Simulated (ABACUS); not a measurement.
**Band-structure run, with input and output: Ta**

System: Ta (Im-3m, 1 atom in the cell).
Method: Kohn-Sham DFT of a periodic cell, PBE, unnamed-code NC PBE, no spin polarisation (ABACUS 3.10.1).

The structure derives from an entry of the Crystallography Open Database. It belongs to a series of runs on one base structure; here: bands on the converged density.

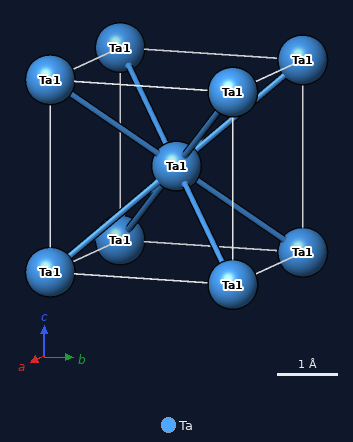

**Figure 1.** The structure (ball-and-stick view of the cell 2 times as large as that of the calculation, set on its symmetry axes, seen slightly off an axis; atoms are numbered from 1 in the order of the input). Near neighbours in the crystal (not all of them lie inside the picture): Ta has 8 Ta at 2.86 Å.

**The input**
```
INPUT_PARAMETERS
suffix              Ta
calculation         nscf
basis_type          lcao
pseudo_dir          ./
orbital_dir         ./
symmetry            -1
dft_functional      pbe
ecutwfc             100.0
pseudo_rcut         10
nspin               1
nbands              24
ks_solver           genelpa
smearing_method     fd
smearing_sigma      0.00367493
scf_thr             1e-07
scf_nmax            100
mixing_type         broyden
mixing_beta         0.7
init_chg            file
out_band            1
```

**File STRU**
```
ATOMIC_SPECIES
Ta 180.9479 Ta.upf

NUMERICAL_ORBITAL
Ta_confined-atom_7au_3s2p2d2f.orb

LATTICE_CONSTANT
1.8897261246

LATTICE_VECTORS
-1.6512800000 1.6512800000 1.6512800000
1.6512800000 -1.6512800000 1.6512800000
1.6512800000 1.6512800000 -1.6512800000

ATOMIC_POSITIONS
Cartesian

Ta
0.0
1
0.0000000000 0.0000000000 0.0000000000 1 1 1
```

**File KPT**
```
K_POINTS
8
Line
0.00000000 0.00000000 0.00000000 10 // G
0.50000000 -0.50000000 0.50000000 10 // H
0.00000000 0.00000000 0.50000000 10 // N
0.00000000 0.00000000 0.00000000 10 // G
0.25000000 0.25000000 0.25000000 10 // P
0.50000000 -0.50000000 0.50000000 1 // H
0.25000000 0.25000000 0.25000000 10 // P
0.00000000 0.00000000 0.50000000 1 // N
```

Hardware: 4 threads of Intel Xeon (Sapphire Rapids), 16 GiB of memory available, shared host.

Command:
```bash
OMP_NUM_THREADS=1 mpirun -np 4 abacus > log
```

**Log**
```
ABACUS v3.10.1

               Atomic-orbital Based Ab-initio Computation at UStc

 ------------------------------------------------------------------------------------

 READING GENERAL INFORMATION
                           global_out_dir = OUT.Ta/
                           global_in_card = INPUT
                               pseudo_dir = ./
                              orbital_dir = ./
                                    DSIZE = 4
                                    GSIZE = 1

 READING UNITCELL INFORMATION
                                    ntype = 1
                  lattice constant (Bohr) = 1.88973
              lattice constant (Angstrom) = 1

 READING ATOM TYPE 1
                               atom label = Ta
                      L=0, number of zeta = 3
                      L=1, number of zeta = 2
                      L=2, number of zeta = 2
                      L=3, number of zeta = 2
             number of atom for this type = 1

                        TOTAL ATOM NUMBER = 1
CARTESIAN COORDINATES ( UNIT =       1.889726124600 Bohr ).
    atom                   x                   y                   z     mag                  vx                  vy                  vz
tauc_Ta1            0.0000000000        0.0000000000        0.0000000000  0.0000        0.0000000000        0.0000000000        0.0000000000

                          Volume (Bohr^3) = 121.54
                             Volume (A^3) = 18.0103

 Lattice vectors: (Cartesian coordinate: in unit of a_0)
             -1.65128            +1.65128            +1.65128
             +1.65128            -1.65128            +1.65128
             +1.65128            +1.65128            -1.65128
 Reciprocal vectors: (Cartesian coordinate: in unit of 2 pi/a_0)
                   +0           +0.302795           +0.302795
            +0.302795                  +0           +0.302795
            +0.302795           +0.302795                  +0
 The esolver type has been set to : ksdft_lcao

                PAO radial cut off (Bohr) = 10

 Read in pseudopotential file is Ta.upf
                     pseudopotential type = NC
          exchange-correlation functional = PBE
                 nonlocal core correction = 1
                        valence electrons = 27
                                     lmax = 3
                           number of zeta = 5
                     number of projectors = 8
                           L of projector = 0
                           L of projector = 0
                           L of projector = 1
                           L of projector = 1
                           L of projector = 2
                           L of projector = 2
                           L of projector = 3
                           L of projector = 3
     initial pseudo atomic orbital number = 17

 SETUP THE ELECTRONS NUMBER
            electron number of element Ta = 27
      total electron number of element Ta = 27
            AUTOSET number of electrons:  = 27
                           occupied bands = 14
                                   NLOCAL = 33
                                   NBANDS = 24
                                   NBANDS = 24
                                   NLOCAL = 33

%%%%%%%%%%%%%%%%%%%%%%%%%%%%%%%%%%%%%%%%%%%%%%%%%%%%%%%%%%%%%%%%%%%%%%%%%%%%%%%%%%%%%%%%%%%%%%%%%%%%%%%%%%
 Warning: the number of valence electrons in pseudopotential > 5 for Ta: [Xe] 4f14 5d3 6s2
 Pseudopotentials with additional electrons can yield (more) accurate outcomes, but may be less efficient.
 If you're confident that your chosen pseudopotential is appropriate, you can safely ignore this warning.
%%%%%%%%%%%%%%%%%%%%%%%%%%%%%%%%%%%%%%%%%%%%%%%%%%%%%%%%%%%%%%%%%%%%%%%%%%%%%%%%%%%%%%%%%%%%%%%%%%%%%%%%%%

 SETUP THE PLANE WAVE BASIS
 energy cutoff for charge/potential (unit:Ry) = 400
            fft grid for charge/potential = [ 36, 36, 36 ]
                        fft grid division = [ 3, 3, 3 ]
        big fft grid for charge/potential = [ 12, 12, 12 ]
                                     nbxx = 432
                                     nrxx = 11664

 SETUP PLANE WAVES FOR CHARGE/POTENTIAL
                    number of plane waves = 16415
                         number of sticks = 875

 PARALLEL PW FOR CHARGE/POTENTIAL
     PROC   COLUMNS(POT)             PW
        1            218           4103
        2            219           4104
        3            219           4104
        4            219           4104
 --------------- sum -------------------
        4            875          16415
                            number of |g| = 181
                                  max |g| = 36.1239
                                  min |g| = 0.18337

----------- Double Check Mixing Parameters Begin ------------
mixing_type: broyden
mixing_beta: 0.7
mixing_gg0: 1
mixing_gg0_min: 0.1
mixing_ndim: 8
----------- Double Check Mixing Parameters End ------------

 SETUP K-POINTS
                                    nspin = 1
                                   nkstot = 62
K-POINTS DIRECT COORDINATES
 KPOINTS    DIRECT_X    DIRECT_Y    DIRECT_Z  WEIGHT
       1  0.00000000  0.00000000  0.00000000  1.0000
       2  0.05000000 -0.05000000  0.05000000  1.0000
       3  0.10000000 -0.10000000  0.10000000  1.0000
       4  0.15000000 -0.15000000  0.15000000  1.0000
       5  0.20000000 -0.20000000  0.20000000  1.0000
       6  0.25000000 -0.25000000  0.25000000  1.0000
       7  0.30000000 -0.30000000  0.30000000  1.0000
       8  0.35000000 -0.35000000  0.35000000  1.0000
       9  0.40000000 -0.40000000  0.40000000  1.0000
      10  0.45000000 -0.45000000  0.45000000  1.0000
      11  0.50000000 -0.50000000  0.50000000  1.0000
      12  0.45000000 -0.45000000  0.50000000  1.0000
      13  0.40000000 -0.40000000  0.50000000  1.0000
      14  0.35000000 -0.35000000  0.50000000  1.0000
      15  0.30000000 -0.30000000  0.50000000  1.0000
      16  0.25000000 -0.25000000  0.50000000  1.0000
      17  0.20000000 -0.20000000  0.50000000  1.0000
      18  0.15000000 -0.15000000  0.50000000  1.0000
      19  0.10000000 -0.10000000  0.50000000  1.0000
      20  0.05000000 -0.05000000  0.50000000  1.0000
      21  0.00000000  0.00000000  0.50000000  1.0000
      22  0.00000000  0.00000000  0.45000000  1.0000
      23  0.00000000  0.00000000  0.40000000  1.0000
      24  0.00000000  0.00000000  0.35000000  1.0000
      25  0.00000000  0.00000000  0.30000000  1.0000
      26  0.00000000  0.00000000  0.25000000  1.0000
      27  0.00000000  0.00000000  0.20000000  1.0000
      28  0.00000000  0.00000000  0.15000000  1.0000
      29  0.00000000  0.00000000  0.10000000  1.0000
      30  0.00000000  0.00000000  0.05000000  1.0000
[... 32 further k points ...]

           k-point number in this process = 62
       minimum distributed K point number = 62

[... K-POINTS CARTESIAN COORDINATES: 62 rows ...]

[... K-POINTS DIRECT COORDINATES: 62 rows ...]

 SETUP PLANE WAVES FOR WAVE FUNCTIONS
     energy cutoff for wavefunc (unit:Ry) = 100
              fft grid for wave functions = [ 36, 36, 36 ]
                    number of plane waves = 2731
                         number of sticks = 265

 PARALLEL PW FOR WAVE FUNCTIONS
     PROC   COLUMNS(POT)             PW
        1             66            682
        2             66            682
        3             66            684
        4             67            683
 --------------- sum -------------------
        4            265           2731

 SET NONLOCAL PSEUDOPOTENTIAL PROJECTORS
 max number of nonlocal projetors among all species is 8

 -------------------------------------------
 NONSELF-CONSISTENT
 -------------------------------------------

 SETUP SEARCHING RADIUS FOR PROGRAM TO SEARCH ADJACENT ATOMS
                  longest orb rcut (Bohr) = 7
   longest nonlocal projector rcut (Bohr) = 2.34
                     search radius (Bohr) = 18.7
              searching radius is (Bohr)) = 18.7
         searching radius unit is (Bohr)) = 1.89
                         PeriodicBoundary = 1
                        Radius(unit:lat0) = 9.89
                                   glayer = [ 6, 6, 6 ]
                             glayer_minus = [ 5, 5, 5 ]

Find the coordinate range of the input atom(unit:lat0).
                                  min_tau = [ -24.8, -24.8, -24.8 ]
                                  max_tau = [ 24.8, 24.8, 24.8 ]
                                BoxNumber = [ 11, 11, 11 ]

 SETUP EXTENDED REAL SPACE GRID FOR GRID INTEGRATION
                          real space grid = [ 36, 36, 36 ]
                 big cell numbers in grid = [ 12, 12, 12 ]
             meshcell numbers in big cell = [ 3, 3, 3 ]
                        extended fft grid = [ 20, 20, 20 ]
                dimension of extened grid = [ 53, 53, 53 ]
                            UnitCellTotal = 125
              Atom number in sub-FFT-grid = 1
    Local orbitals number in sub-FFT-grid = 33
                                ParaV.nnr = 43061
                                 init_chg = file
 try to read charge from file
 Read in the charge density: OUT.Ta//Ta-CHARGE-DENSITY.restart

 LCAO ALGORITHM --------------- ION=   1  ELEC=   1--------------------------------
[... levels at 62 k points of this process ...]

 Density error is 0.00000000000
----------------------------------------------------------
     Energy           Rydberg                 eV
----------------------------------------------------------
 E_KohnSham     -592.9538247288      -8067.5506672051
 E_KS(sigma->0) -592.9530511182      -8067.5401416929
 E_Harris       -592.9538247288      -8067.5506672051
 E_band         8.1838452242         111.3469265988
 E_one_elec     -200.3457236525      -2725.8434116077
 E_Hartree      130.9742693979       1781.9963551988
 E_xc           -98.4839991357       -1339.9435500731
 E_Ewald        -425.0968241173      -5783.7390096987
 E_entropy(-TS) -0.0015472212        -0.0210510245
 E_descf        0.0000000000         0.0000000000
 E_exx          0.0000000000         0.0000000000
 E_Fermi        2.0160598248         27.4299011264
----------------------------------------------------------

 charge density convergence is achieved
 final etot is -8067.5506672 eV
 EFERMI = 27.429901126 eV

 STATE ENERGY(eV) AND OCCUPATIONS    NSPIN == 1
 1/62 kpoint (Cartesian) = 0.0000 0.0000 0.0000 (524 pws)
       1       -40.4028      0.0322581
       2       -6.31866      0.0322581
       3       -6.31866      0.0322581
       4       -6.31866      0.0322581
       5        7.84251      0.0322581
       6        7.84251      0.0322581
       7        7.84251      0.0322581
       8        7.89495      0.0322581
       9        7.89495      0.0322581
      10        7.89495      0.0322581
      11        7.93972      0.0322581
      12        18.8681      0.0322581
      13        27.4820     0.00841766
      14        27.4820     0.00841766
      15        27.4820     0.00841766
      16        30.7684    3.24489e-31
      17        30.7684    3.24489e-31
      18        41.3849        0.00000
      19        41.3849        0.00000
      20        41.3849        0.00000
      21        55.0544        0.00000
      22        55.0544        0.00000
      23        55.0544        0.00000
      24        57.0905        0.00000

 2/62 kpoint (Cartesian) = 0.0000 0.030280 0.0000 (513 pws)
       1       -40.3973      0.0322581
       2       -6.36171      0.0322581
       3       -6.33787      0.0322581
       4       -6.33787      0.0322581
       5        7.84378      0.0322581
       6        7.84466      0.0322581
       7        7.84466      0.0322581
       8        7.89277      0.0322581
       9        7.89425      0.0322581
      10        7.89425      0.0322581
      11        7.93664      0.0322581
      12        19.0909      0.0322581
      13        27.4491      0.0130738
      14        27.4491      0.0130738
      15        27.5849     0.00139058
      16        30.3972    5.43613e-28
      17        30.9127    1.80822e-32
      18        41.7867        0.00000
      19        41.7867        0.00000
      20        41.8150        0.00000
      21        51.5451        0.00000
      22        54.9010        0.00000
      23        54.9010        0.00000
      24        57.4804        0.00000

 3/62 kpoint (Cartesian) = 0.0000 0.060559 0.0000 (510 pws)
       1       -40.3812      0.0322581
       2       -6.47904      0.0322581
       3       -6.39398      0.0322581
       4       -6.39398      0.0322581
       5        7.84756      0.0322581
       6        7.85074      0.0322581
       7        7.85074      0.0322581
       8        7.88681      0.0322581
       9        7.89221      0.0322581
      10        7.89221      0.0322581
      11        7.92780      0.0322581
      12        19.7342      0.0322581
      13        27.3895      0.0223152
      14        27.3895      0.0223152
      15        27.8931    3.05533e-06
      16        29.4521    8.78798e-20
      17        31.2796    1.17561e-35
      18        42.8984        0.00000
      19        42.9320        0.00000
      20        42.9320        0.00000
      21        47.8581        0.00000
      22        54.2509        0.00000
      23        54.2509        0.00000
      24        58.8847        0.00000

 4/62 kpoint (Cartesian) = 0.0000 0.090839 0.0000 (508 pws)
       1       -40.3568      0.0322581
       2       -6.64032      0.0322581
       3       -6.48230      0.0322581
       4       -6.48230      0.0322581
       5        7.85379      0.0322581
       6        7.85967      0.0322581
       7        7.85967      0.0322581
       8        7.87854      0.0322581
       9        7.88905      0.0322581
      10        7.88905      0.0322581
      11        7.91434      0.0322581
      12        20.7157      0.0322581
      13        27.4006      0.0207268
      14        27.4006      0.0207268
      15        28.2378    3.10032e-09
      16        28.4011    1.18247e-10
      17        31.6802    3.89808e-39
      18        44.2334        0.00000
      19        44.2555        0.00000
      20        44.6402        0.00000
      21        44.6402        0.00000
      22        52.7630        0.00000
      23        52.7630        0.00000
      24        61.3463        0.00000

 5/62 kpoint (Cartesian) = 0.0000 0.12112 0.0000 (506 pws)
       1       -40.3270      0.0322581
       2       -6.80883      0.0322581
       3       -6.59498      0.0322581
       4       -6.59498      0.0322581
       5        7.86222      0.0322581
       6        7.86968      0.0322581
       7        7.86968      0.0322581
       8        7.86980      0.0322581
       9        7.88542      0.0322581
      10        7.88542      0.0322581
      11        7.89792      0.0322581
      12        21.8924      0.0322581
      13        26.9819      0.0322539
      14        27.5812     0.00149106
      15        27.5812     0.00149106
      16        29.0919    1.18150e-16
      17        31.9351    2.38211e-41
      18        41.9781        0.00000
      19        45.5411        0.00000
      20        46.4145        0.00000
      21        46.4145        0.00000
      22        50.9631        0.00000
      23        50.9631        0.00000
      24        59.5217        0.00000

 6/62 kpoint (Cartesian) = 0.0000 0.15140 0.0000 (508 pws)
       1       -40.2952      0.0322581
       2       -6.95328      0.0322581
       3       -6.72143      0.0322581
       4       -6.72143      0.0322581
       5        7.86248      0.0322581
       6        7.87236      0.0322581
       7        7.87557      0.0322581
       8        7.87557      0.0322581
       9        7.88042      0.0322581
      10        7.88547      0.0322581
      11        7.88547      0.0322581
      12        23.0495      0.0322581
      13        25.8163      0.0322581
      14        27.9983    3.72703e-07
      15        27.9983    3.72703e-07
      16        29.9334    5.79565e-24
      17        31.7835    4.93923e-40
      18        41.4169        0.00000
      19        46.1538        0.00000
      20        46.1538        0.00000
      21        46.7212        0.00000
      22        51.4379        0.00000
      23        51.4379        0.00000
      24        56.9947        0.00000

[... levels at 56 further k points ...]

 --------------------------------------------
 !FINAL_ETOT_IS -8067.550667205124 eV
 --------------------------------------------

 Output bands in file: OUT.Ta/BANDS_1.dat
```

**Summary**

```csv
quantity,value
outcome,converged
space group (tolerance 0.01 Å),Im-3m (229)
electrons treated,27
Fermi energy of the self-consistent step,26.778 eV
wall time,0.93 s (CPU time 3.3 s)
peak memory,0.36 GiB
```

Points of doubt noted for this run: home made orbitals. Spin–orbit coupling is left out, which matters for Ta.
